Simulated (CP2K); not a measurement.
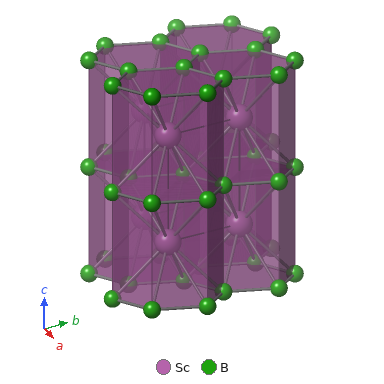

System: ScB₂, space group P6/mmm (No. 191). The picture shows the conventional cell.

Structure:
```yaml
crystal:
  lattice:
    - [3.15000, 0.00000, 0.00000]
    - [-1.57500, 2.72798, 0.00000]
    - [0.00000, 0.00000, 3.52000]
  atoms:
    - { symbol: Sc, position: [0.00000, 0.00000, 0.00000] }
    - { symbol: B, position: [0.66667, 0.33333, 0.50000] }
    - { symbol: B, position: [0.33333, 0.66667, 0.50000] }
```

Computed with CP2K 2026.2: DFT in Gaussian orbitals with a plane-wave density, no spin polarisation; energies at scaled volumes of the given cell, shape and fractions fixed, counted from the fit's minimum, third-order Birch-Murnaghan fit. Level: PBEsol.

```csv
setting,value
k mesh,10×10×8
occupations,Fermi–Dirac
smearing width,0.05 eV
potentials,GTH PBE with UZH TZVP basis
density cutoff,6123 eV
program settings,"ngrids 5, basis sets Sc TZVP-MOLOPT-PBE-GTH-q11, basis sets B TZVP-MOLOPT-PBE-GTH-q3, cutoff ry 450 Ry, rel cutoff ry 60 Ry"
```

Predict the energy and pressure against volume. The volume takes the values 9.48, 9.68, 9.88, 10.08, 10.28, 10.49, 10.69 Å³/atom.

A third-order Birch–Murnaghan fit gives V0 = 9.85 Å³/atom, B0 = 199 GPa and B′ = 3.6. The energy is 9.35 meV/atom at volume 9.48 Å³/atom and 38.79 meV/atom at 10.69 Å³/atom; the lowest computed point is at volume 9.88 Å³/atom (0.07 meV/atom), in a single well. The pressure falls from 8.27 GPa at volume 9.48 Å³/atom to −13.94 GPa at 10.69 Å³/atom, and changes sign near 9.85 Å³/atom.

| volume (Å³/atom) | energy (meV/atom) | pressure (GPa) |
| --- | --- | --- |
| 9.48 | 9.35 | 8.27 |
| 9.68 | 1.91 | 3.61 |
| 9.88 | 0.07 | −0.61 |
| 10.08 | 3.22 | −4.44 |
| 10.28 | 11.03 | −7.92 |
| 10.49 | 23.02 | −11.08 |
| 10.69 | 38.79 | −13.94 |

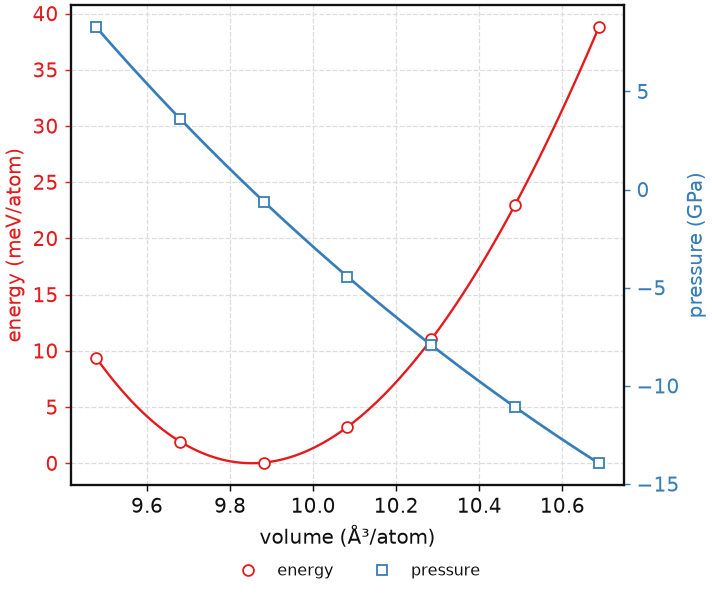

Limits of the calculation: shape and atomic fractions are frozen while scaling, which makes layered, chain and framework solids too stiff.

The PBEsol equation of state behind this (3 atoms in its input) took 26 min on one thread of Arm Neoverse N1. The host was shared, so the time is rough.
